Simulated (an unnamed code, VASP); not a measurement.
## Cross-check of CaSe between VASP and the unnamed code

One calculation is typed for both programs; each brings its own data sets and cutoff. How far apart do they land? The cell is a member of a volume series, scaled by 1.02 from a relaxed one, so a pressure remains.

Calculated with the unnamed code; plane waves, with VASP 6.6.1 beside it; single point at PBEsol.

## (1) Set-up

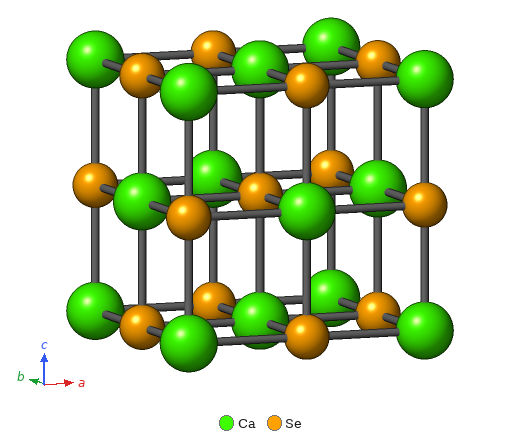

The cell as given, slightly off an axis (calcium green, selenium orange). This picture shows the conventional cell, with its axes. Some periodic images of atoms are drawn too.

Structure file:

```cif
data_structure
_symmetry_space_group_name_H-M 'Fm-3m'
_symmetry_Int_Tables_number 225
_cell_length_a 5.9143
_cell_length_b 5.9143
_cell_length_c 5.9143
_cell_angle_alpha 90.000
_cell_angle_beta 90.000
_cell_angle_gamma 90.000
_cell_volume 206.87
loop_
_atom_site_label
_atom_site_type_symbol
_atom_site_symmetry_multiplicity
_atom_site_Wyckoff_symbol
_atom_site_fract_x
_atom_site_fract_y
_atom_site_fract_z
_atom_site_occupancy
Ca1 Ca 4 a 0.00000 0.00000 0.00000 1
Se1 Se 4 b 0.50000 0.00000 0.00000 1
```

## (2) VASP: single point, PBEsol

A single point gives forces, pressure and levels at one fixed geometry, so differences don't come from the geometry; what else differs is listed under the comparison.

Lines of VASP's logs that name or quote its potential files are left out.

The input asks for a relaxation, which ended at its first step since no free force or stress exceeded the threshold; so it serves as a single point.

INCAR

```
SYSTEM = CaSe
PREC = Accurate
ENCUT = 400
EDIFF = 1E-08
NELM = 100
ISMEAR = 0
SIGMA = 0.05
LREAL = .FALSE.
ALGO = Normal
GGA = PS
NBANDS = 14
LORBIT = 11
LWAVE = .FALSE.
LCHARG = .FALSE.
KPAR = 16
IBRION = 2
NSW = 30
ISIF = 4
EDIFFG = -0.002
```

POSCAR

```
CaSe
1.0
    0.0000000000      2.9571310333      2.9571310333
    2.9571310333      0.0000000000      2.9571310333
    2.9571310333      2.9571310333      0.0000000000
Ca Se
1 1
Direct
    0.0000000000      0.0000000000      0.0000000000
    0.5000000000      0.5000000000      0.5000000000
```

KPOINTS

```
Automatic mesh
0
Gamma
10 10 10
0 0 0
```

PAW data sets: Ca_sv and Se (PBE family, release 64).

The run is started by

```console
$ mpirun -np 16 vasp_std
```

Numbers of over 12 decimals in the logs are rounded to 6 here.

Log:

```text
[banner, memory and clock lines left out]
running   16 mpi-ranks, on    1 nodes
 distrk:  each k-point on    1 cores,   16 groups
 distr:  one band on    1 cores,    1 groups

 POSCAR found type information on POSCAR CaSe
 POSCAR found :  2 types and       2 ions
|                                                                             |
|           W    W    AA    RRRRR   N    N  II  N    N   GGGG   !!!           |
|           W    W   A  A   R    R  NN   N  II  NN   N  G    G  !!!           |
|           W    W  A    A  R    R  N N  N  II  N N  N  G       !!!           |
|           W WW W  AAAAAA  RRRRR   N  N N  II  N  N N  G  GGG   !            |
|           WW  WW  A    A  R   R   N   NN  II  N   NN  G    G                |
|           W    W  A    A  R    R  N    N  II  N    N   GGGG   !!!           |
|                                                                             |
|     For optimal performance we recommend to set                             |
|       NCORE = 2 up to number-of-cores-per-socket                            |
|     NCORE specifies how many cores store one orbital (NPAR=cpu/NCORE).      |
|     This setting can greatly improve the performance of VASP for DFT.       |
|     The default, NCORE=1 might be grossly inefficient on modern             |
|     multi-core architectures or massively parallel machines. Do your        |
|     Unfortunately you need to use the default for GW and RPA                |
|     calculations (for HF NCORE is supported but not extensively tested      |
|     yet).                                                                   |
|                                                                             |

|                                                                             |
|               ----> ADVICE to this user running VASP <----                  |
|                                                                             |
|     You enforced a specific xc type in the INCAR file but a different       |
|     [... a line on the potential file left out ...]
|     I HOPE YOU KNOW WHAT YOU ARE DOING!                                     |
|                                                                             |

 LDA part: xc-table for (Slater+PW92), standard interpolation
 POSCAR, INCAR and KPOINTS ok, starting setup
 FFT: planning ... GRIDC
 FFT: planning ... GRID_SOFT
 FFT: planning ... GRID
 WAVECAR not read
 entering main loop
       N       E                     dE             d eps       ncg     rms          rms(c)
DAV:   1     0.932391787680E+02    0.93239E+02   -0.65331E+03  1316   0.863E+02
DAV:   2    -0.627640463656E+01   -0.99516E+02   -0.94903E+02  1670   0.232E+02
DAV:   3    -0.100559725673E+02   -0.37796E+01   -0.37548E+01  1794   0.439E+01
DAV:   4    -0.102193063994E+02   -0.16333E+00   -0.16327E+00  1842   0.799E+00
DAV:   5    -0.102207188920E+02   -0.14125E-02   -0.14124E-02  1740   0.812E-01    0.429E+00
DAV:   6    -0.100845143256E+02    0.13620E+00   -0.20531E-01  1574   0.243E+00    0.252E+00
DAV:   7    -0.100691699899E+02    0.15344E-01   -0.90978E-02  1758   0.194E+00    0.728E-01
DAV:   8    -0.100698059136E+02   -0.63592E-03   -0.94150E-03  1538   0.773E-01    0.791E-02
DAV:   9    -0.100698841880E+02   -0.78274E-04   -0.55278E-04  1708   0.220E-01    0.531E-02
DAV:  10    -0.100699329304E+02   -0.48742E-04   -0.88542E-05  1648   0.618E-02    0.137E-02
DAV:  11    -0.100699356465E+02   -0.27160E-05   -0.29225E-05  1550   0.533E-02    0.589E-03
DAV:  12    -0.100699351966E+02    0.44985E-06   -0.14792E-06  1552   0.918E-03    0.331E-03
DAV:  13    -0.100699348112E+02    0.38539E-06   -0.58001E-07  1592   0.550E-03    0.114E-03
DAV:  14    -0.100699348411E+02   -0.29856E-07   -0.94223E-09  1262   0.760E-04    0.847E-04
DAV:  15    -0.100699348676E+02   -0.26532E-07   -0.34399E-09   754   0.515E-04    0.191E-04
DAV:  16    -0.100699348851E+02   -0.17531E-07   -0.23045E-09   706   0.314E-04    0.775E-05
DAV:  17    -0.100699348857E+02   -0.59822E-09   -0.20926E-10   658   0.121E-04
   1 F= -.10069935E+02 E0= -.10069935E+02  d E =-.100699E+02
 curvature:   0.00 expect dE= 0.000E+00 dE for cont linesearch  0.000E+00
 trial: gam= 0.00000 g(F)=  0.103E-62 g(S)=  0.408E-33 ort = 0.000E+00 (trialstep = 0.100E+01)
 search vector abs. value=  0.100E-09
 reached required accuracy - stopping structural energy minimisation
```

Parts of OUTCAR (step 2):

```text
ion  position               nearest neighbor table
   1  0.000  0.000  0.000-   2 2.96   2 2.96   2 2.96   2 2.96   2 2.96   2 2.96
   2  0.500  0.500  0.500-   1 2.96   1 2.96   1 2.96   1 2.96   1 2.96   1 2.96

  LATTYP: Found a face centered cubic cell.
 ALAT       =     5.9142620666

 Subroutine GETGRP returns: Found 48 space group operations
 (whereof 48 operations were pure point group operations)

The static configuration has the point symmetry O_h .

 Found     47 irreducible k-points:

   k-points           NKPTS =     47   k-points in BZ     NKDIM =     47   number of bands    NBANDS=     14

   dimension x,y,z NGX =    28 NGY =   28 NGZ =   28
   dimension x,y,z NGXF=    56 NGYF=   56 NGZF=   56

   ENCUT  =  400.0 eV  29.40 Ry    5.42 a.u.   6.82  6.82  6.82*2*pi/ulx,y,z

   NELECT =      16.0000    total number of electrons

 k-points in reciprocal lattice and weights: Automatic mesh
   0.00000000  0.00000000  0.00000000       0.001
   0.10000000  0.00000000  0.00000000       0.008
   0.20000000  0.00000000  0.00000000       0.008
   0.30000000  0.00000000  0.00000000       0.008
   0.40000000  0.00000000  0.00000000       0.008
   0.50000000  0.00000000  0.00000000       0.004
   0.10000000  0.10000000  0.00000000       0.006
   0.20000000  0.10000000  0.00000000       0.024
   0.30000000  0.10000000  0.00000000       0.024
[...]
-0.30000000  0.40000000  0.20000000       0.024
  -0.30000000  0.50000000  0.20000000       0.012

 average (electrostatic) potential at core
       1 -45.9925       2 -54.0990

 E-fermi :   2.6911

 k-point     1 :       0.0000    0.0000    0.0000
  band No.  band energies     occupation
    ...
      4     -18.2668      2.00000
      5      -9.4804      2.00000
      6       2.3463      2.00000
      7       2.3463      2.00000
      8       2.3463      2.00000
      9       5.5308      0.00000
     10       5.9947      0.00000
     11       5.9947      0.00000
     12       5.9947      0.00000
     13       6.5970      0.00000
    ...

 k-point     2 :       0.1000    0.0000    0.0000
  band No.  band energies     occupation
    ...
      4     -18.2676      2.00000
      5      -9.4191      2.00000
      6       1.7960      2.00000
      7       2.1823      2.00000
      8       2.1823      2.00000
      9       5.8343      0.00000
     10       6.1378      0.00000
     11       6.1378      0.00000
     12       6.3086      0.00000
     13       6.8639      0.00000
    ...

 k-point     3 :       0.2000    0.0000    0.0000
  band No.  band energies     occupation
    ...
      4     -18.2696      2.00000
      5      -9.2533      2.00000
      6       0.7883      2.00000
      7       1.8226      2.00000
      8       1.8226      2.00000
      9       5.9080      0.00000
     10       6.4968      0.00000
     11       6.4968      0.00000
     12       7.4569      0.00000
     13       7.5691      0.00000
    ...

  Total       -0.3190682     -0.3190682     -0.3190682      0.0000000      0.0000000      0.0000000
  in kB       -9.8844487     -9.8844487     -9.8844487      0.0000000      0.0000000      0.0000000
  external PRESSURE =      -9.8844487 kB  Pullay stress =       0.0000000 kB

  energy-cutoff  :      400.00
  volume of cell :       51.72
      direct lattice vectors                 reciprocal lattice vectors
     0.000000000  2.957131033  2.957131033    -0.169082802  0.169082802  0.169082802
     2.957131033  0.000000000  2.957131033     0.169082802 -0.169082802  0.169082802
     2.957131033  2.957131033  0.000000000     0.169082802  0.169082802 -0.169082802

 POSITION                                       TOTAL-FORCE (eV/Angst)
 -----------------------------------------------------------------------------------
      0.00000      0.00000      0.00000         0.000000      0.000000     -0.000000
      2.95713      2.95713      2.95713        -0.000000      0.000000      0.000000
 -----------------------------------------------------------------------------------
    total drift:                                0.000000      0.000000      0.000000

  FREE ENERGIE OF THE ION-ELECTRON SYSTEM (eV)
  ---------------------------------------------------
  free  energy   TOTEN  =       -10.0699348857 eV

  energy  without entropy=      -10.0699348857  energy(sigma->0) =      -10.06993489

 reached required accuracy - stopping structural energy minimisation

 total charge
# of ion       s       p       d       tot
------------------------------------------
    1        2.033   5.850   0.242   8.125
    2        1.432   2.477   0.005   3.914
--------------------------------------------------
tot          3.465   8.326   0.247  12.039

[... 3 further parts left out ...]
```

CONTCAR:

```
CaSe
   1.00000000000000
     0.0000000000000000    2.9571310333000000    2.9571310333000000
     2.9571310333000000    0.0000000000000000    2.9571310333000000
     2.9571310333000000    2.9571310333000000    0.0000000000000000
  Ca              Se
     1     1
Direct
     0.0000000000000000    0.0000000000000000    0.0000000000000000
     0.5000000000000000    0.5000000000000000    0.5000000000000000
```

## (3) the unnamed code: single point, PBEsol

The unnamed code runs on its default PAW (the set named soft_2) files.

The same cell, functional, mesh and smearing now go to the unnamed code, which takes its cutoff from its data sets.

input.yaml

```yaml
crystal:
  lattice:
    - [0.0, 2.95713103, 2.95713103]
    - [2.95713103, 0.0, 2.95713103]
    - [2.95713103, 2.95713103, 0.0]
  atoms:
    - { symbol: Ca, position: [0.0, 0.0, 0.0] }
    - { symbol: Se, position: [0.5, 0.5, 0.5] }
hamiltonian:
  xc: pbesol
  pseudopotentials: { kind: paw }
kpoints:
  mp_grid: { grid: [10, 10, 10] }
scf:
  occupations: { method: gaussian, width: 0.05 }
  n_extra_bands: 4
output:
  forces: true
  stress: true
  eigenvalues: true
```

The run is started by

```console
$ dft run input.yaml --threads 2 --pin off --max-ram 4608MiB --backend cpu --events-out ev --progress --plain --runs-dir out
```

Log:

```text
scf.n_extra_bands = 4 over 13 filled bands (N_el = 26.0): the run solves 17 bands
Engine: dft, aarch64-unknown-linux-gnu
Pseudopotentials: kind: paw
Pseudopotential: Ca, paw, valence charge 10, recommended cutoff 420 eV (normal), Ca.paw
Pseudopotential: Se, paw, valence charge 16, recommended cutoff 420 eV (normal), Se.paw
Functional definition: PBEsol
  exchange = pbesol_x
  correlation = pbesol_c
Crystal: 2 atoms, lattice volume = 51.718 Å³
Basis set: ecut = 420 eV, 965 PW (Γ), exchange–correlation on 60×60×60 points (8 copies of the dense FFT grid, shifted against one another)
Bands: 17, of which v1, the nominal top of the filled ones, is band 13 counted from 1 (12 counted from 0)
Symmetry: 48 space group operations
Space group: Fm-3m (ITA 225), of the structure as read, at distance tolerance 3.7e-5 Å
k-points: 47 of 1000
Non-local potential: Ca, projectors of the file, l = 0: 3, l = 1: 2, l = 2: 2
Non-local potential: Se, projectors of the file, l = 0: 2, l = 1: 2, l = 2: 3, l = 3: 1
PAW form: soft (Blöchl's): semilocal exchange-correlation on the pseudo side does not see the compensation charge
PAW frozen core: Ca, regenerated for the run's functional, and the local potential with it (the file was generated under x = pbe(κ = 0.804, μ = 0.219515), c = pbe(β = 0.066725))
PAW frozen core: Se, regenerated for the run's functional, and the local potential with it (the file was generated under x = pbe(κ = 0.804, μ = 0.219515), c = pbe(β = 0.066725))
PAW one-centre angular grid: Ca, 110 points (default); XC on 64 Gauss nodes
PAW one-centre angular grid: Se, 590 points (default); XC on 64 Gauss nodes
Initial density: superposition of atomic densities (neutral atoms: chi_scale 0, normalization atom), corrected by the library's trained network
Initial wavefunctions: pseudopotential atomic-orbital guess
Functional: x = pbesol(κ = 0.804, μ = 0.123457), c = pbesol(β = 0.046)
SCF iter   1: F=—  HF=-7222.037648 eV  |F-HF|=—  |Δ(HF+E_count)|=         —  Δρ=2.79e-3  dr2=5.41e-3  ethr=1.77e-3  ⟨swp⟩=6.8  Hψ=4614  notcnv=0
preconditioner: auto → none  [insulator: Δε(μ)=1.897 eV  Ē_g=8.864 eV  σ=0.050 eV  W_gap=1.00  n_scr=14 (ndim 8)  ℏωp=14.6 eV  f_vac=0.000  D(μ)=0.00/eV (n_scr^D=0)  ε∞_Penn≈3.7]
SCF iter   2: F=—  HF=-7222.035594 eV  |F-HF|=—  |Δ(HF+E_count)|=   2.05e-3  Δρ=9.99e-4  dr2=3.56e-4  ethr=2.08e-5  ⟨swp⟩=2.2  Hψ=1649  notcnv=0
SCF iter   3: F=—  HF=-7222.035621 eV  |F-HF|=—  |Δ(HF+E_count)|=   2.73e-5  Δρ=3.51e-4  dr2=3.42e-5  ethr=1.37e-6  ⟨swp⟩=2.1  Hψ=1307  notcnv=0
SCF iter   4: F=—  HF=-7222.035632 eV  |F-HF|=—  |Δ(HF+E_count)|=   1.14e-5  Δρ=6.09e-5  dr2=1.23e-6  ethr=1.32e-7  ⟨swp⟩=2.0  Hψ=946  notcnv=0
SCF iter   5: F=—  HF=-7222.035633 eV  |F-HF|=—  |Δ(HF+E_count)|=   8.70e-8  Δρ=1.15e-5  dr2=1.22e-7  ethr=4.74e-9  ⟨swp⟩=2.0  Hψ=1410  notcnv=0
SCF iter   6: F=-7222.035632 eV  HF=-7222.035632 eV  |F-HF|=6.18e-11  |Δ(HF+E_count)|=   3.76e-8  Δρ=3.08e-6  dr2=3.39e-9  ethr=3.85e-10  ⟨swp⟩=4.7  Hψ=2935  notcnv=0
SCF 1 converged in 6 iterations: F = -7222.035632 eV  dr2 = 3.39e-9
  greatest PAW one-centre occupation: 1.000 electrons in one spin orbital (limit 2), on the Se atom at site 1 (counted from 0), in its partial waves of l = 2
SCF converged after 6 iterations
Free energy (F): -7222.035632 eV
Harris-Foulkes:  -7222.035632 eV  (|F-HF|=6.18e-11)
Internal energy: -7222.035632 eV  (E = F + TS)
E sigma→0 (E₀):  -7222.035632 eV
Fermi energy:    7.944153 eV
--- Per-component energies (eV) ---
  E_band       = -513.377672
  E_kinetic    = 397.982766
  E_local      = -3205.797205  (includes V_loc(G=0)·N_el)
  E_nonlocal   = -529.149793
  E_hartree    = 1469.814587
  E_xc         = -240.467049
  E_vxc        = -270.159683  (∫ρ·V_xc dr)
  E_paw        = -2704.033934  (= ΣΔE_a)
  E_vpaw       = 154.115383  (= ΣTr[D̂ρ^β])
  E_aug_tail   = -0.000594  (compensation charges beyond the density's cutoff)
  E_ewald      = -2411.511656
  E_core_change = 1.127245  (= ΣΔE_core)
  E_smearing   = -0.000000  (= −TS)
  E_closure    = -0.000000  (closes the sum)
  Σ components = -7222.035632   (vs F -7222.035632, Δ=0.00e0)
--- Forces (eV/Å), atoms counted from 1 ---
  atom   1  Ca    -0.00000000     0.00000000     0.00000000
  atom   2  Se     0.00000000    -0.00000000    -0.00000000
  max |Σ_I F_I| component: 1.21e-29 eV/Å
--- Stress (GPa, compression-positive) ---
       -1.159593      -0.000000       0.000000
        0.000000      -1.159593      -0.000000
        0.000000      -0.000000      -1.159593
  P = ⅓ Tr σ = -1.1596 GPa (-11.596 kbar)
--- Band table (eV; the first three rows and the last of 47) ---
  k-point 0: bands = [... 9 lower, -4.8516, 6.9749, 6.9749, 6.9749, 10.1624, 10.6328, 10.6328, 10.6328]
  k-point 1: bands = [... 9 lower, -4.7908, 6.4264, 6.8122, 6.8122, 10.4691, 10.7752, 10.7752, 10.9419]
  k-point 2: bands = [... 9 lower, -4.6262, 5.4213, 6.4550, 6.4550, 10.5437, 11.1331, 11.1331, 12.0874]
  k-point 46: bands = [... 9 lower, -4.1863, 4.7655, 5.1970, 5.3420, 10.6628, 11.9468, 12.1560, 12.7361]
```

Run time: 1.2 s. Hardware: 2 threads of Arm Neoverse V1, shared host; peak memory 0.39 GiB.

In the SCF lines HF is the Harris–Foulkes energy and dr2 the Hartree energy of the density residual, in eV; the loop may stop once dr2 is under the threshold and the program's other checks hold. Hψ counts applications of the Hamiltonian.

The run ends at a pressure of -1.16 GPa.

## (4) Comparison

Known differences besides the PAW data sets themselves: the data sets hold 26 valence electrons in the unnamed code (default PAW (the set named soft_2) files) and 16 in VASP; the cutoff is 420 eV in the unnamed code and 400 eV in VASP; the unnamed code makes its cores anew for this functional, VASP keeps those of its PBE data sets; VASP leaves aspherical gradient terms in its spheres out (LASPH is not set), the unnamed code keeps them. Total energies have different zeros and are not compared.

Compared:

```
              quantity  unnamed  VASP  difference
        pressure (GPa)   -1.16  -0.99       -0.17
gap on the k mesh (eV)   1.939  1.926      +0.013
```

## (5) the unnamed code: single point, PBEsol

A single point gives forces, pressure and levels at one fixed geometry, so differences don't come from the geometry; what else differs is listed under the comparison. The cell compared in this pair holds 49.94 Å³, against 51.72 Å³ for the pair before.

The cell is a member of a volume series, scaled by 0.985 from a relaxed one, so a pressure remains.

input.yaml, the sections that differ from step 3:

```yaml
crystal:
  lattice:
    - [0.0, 2.92291322, 2.92291322]
    - [2.92291322, 0.0, 2.92291322]
    - [2.92291322, 2.92291322, 0.0]
  atoms:
    - { symbol: Ca, position: [0.0, 0.0, 0.0] }
    - { symbol: Se, position: [0.5, 0.5, 0.5] }
output:
  forces: true
  stress: true
  eigenvalues: true
  write_density: true
  write_potential: true
  elf: true
  volumetric_format: npy
# hamiltonian, kpoints, scf: as in step 3
```

Log:

```text
[...]
Crystal: 2 atoms, lattice volume = 49.943 Å³
Basis set: ecut = 420 eV, 941 PW (Γ), exchange–correlation on 60×60×60 points (8 copies of the dense FFT grid, shifted against one another)
Bands: 17, of which v1, the nominal top of the filled ones, is band 13 counted from 1 (12 counted from 0)
Symmetry: 48 space group operations
[...]
k-points: 47 of 1000
[...]
--- Band table (eV; the first three rows and the last of 47) ---
  k-point 0: bands = [... 9 lower, -4.5657, 7.3854, 7.3854, 7.3854, 10.7634, 11.0251, 11.0251, 11.0251]
  k-point 1: bands = [... 9 lower, -4.4991, 6.8197, 7.2098, 7.2098, 10.9460, 11.1748, 11.1748, 11.4732]
  k-point 2: bands = [... 9 lower, -4.3187, 5.7767, 6.8278, 6.8278, 10.9804, 11.5494, 11.5494, 12.6886]
  k-point 46: bands = [... 9 lower, -3.8471, 5.0908, 5.5333, 5.6773, 11.0695, 12.4128, 12.6626, 13.2785]
[key lines of the parts left out:]
SCF converged after 6 iterations
Free energy (F): -7222.038946 eV
Fermi energy:    8.309867 eV
P = ⅓ Tr σ = 0.6147 GPa (6.147 kbar)
```

Wall time 1.6 s (2 threads); peak memory 0.39 GiB.

The run ends at a pressure of 0.61 GPa.

(Part 1 of 2 ends here.)

[Lines on the potential files, build, host, timing and source positions are cut from VASP's logs without a mark.]

[Logs are printed without paths, hosts, clocks, repeated set-up lines and the standing remarks that a program may print on its own settings, such as how far it seeks lower states.]

[Hosts, paths, dates, database ids (printed as entryN), source tags and the programs' standing remarks are cut or masked in the printed files.]
